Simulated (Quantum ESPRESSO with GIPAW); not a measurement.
# Parts of the ¹³C shielding in C₅H₄IN

C₅H₄IN (space group Fdd2, No. 43). Shieldings were computed by the GIPAW method with PBEsol in Quantum ESPRESSO, after the atoms had been relaxed in the given cell. The method adds up four parts: the currents of the core electrons, of the valence electrons as smooth waves, and two corrections for what these waves miss close to the nucleus, one diamagnetic and one paramagnetic.

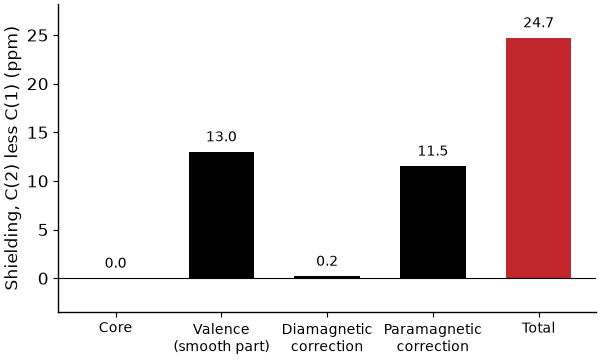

| site | neighbours | core | valence | diamagnetic corr. | paramagnetic corr. | shielding (ppm) |
| --- | --- | --- | --- | --- | --- | --- |
| C(1) | one I and two C at 1.39 to 2.12 Å | 200.0 | −75.9 | 4.6 | −124.0 | 4.6 |
| C(3) | one N, one C and one H at 1.10 to 1.39 Å | 200.0 | −73.9 | 4.7 | −119.2 | 11.6 |
| C(2) | two C and one H at 1.09 to 1.39 Å | 200.0 | −62.9 | 4.8 | −112.5 | 29.3 |

C(2) is shielded by 24.7 ppm more than C(1). The largest parts of the difference are 13.0 ppm from the smooth valence part and 11.5 ppm from the paramagnetic correction. The core part is that of the free atom and so the same on both. No spin–orbit coupling is included, which matters for iodine and for light atoms bound to it.

Measured cost: 14 min on 4 MPI ranks of Arm Neoverse V1, shared host (Quantum ESPRESSO's gipaw.x, NMR shieldings, PBEsol, H4C5IN, 22 atoms, k-mesh 3×3×3, cutoff 55 Ry). The earlier runs whose files it reads are not counted.

[This study's Quantum ESPRESSO runs used a patched development version (8.0dev).]
